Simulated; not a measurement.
# Structure of InBiO₃

InBiO₃ in the orthorhombic space group Pna2₁, a = 5.921 Å, b = 5.572 Å and c = 8.194 Å. Cell and atoms were relaxed with LDA.

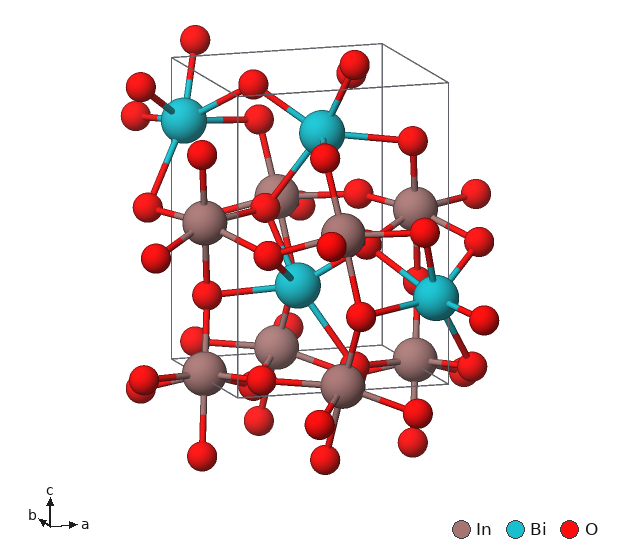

The frame is the conventional cell. Atoms beyond the cell are drawn where they complete the neighbours of those inside.

**How many O atoms surround each In, and how are they arranged?** Six O, at the corners of a distorted octahedron, 2.12–2.22 Å away.

**How many O atoms surround each Bi, and how far away?** Six O, 2.25–2.64 Å away.

**And seen from O: to which atoms is it bound?** To two Bi and two In.

Run time: 8 min on 4 threads of Intel Xeon Platinum 8259CL at 2.50GHz (Skylake/Cascade Lake), shared host (cell relaxation, LDA, InBiO3, 20 atoms, k-mesh 6×6×4, cutoff 420 eV).
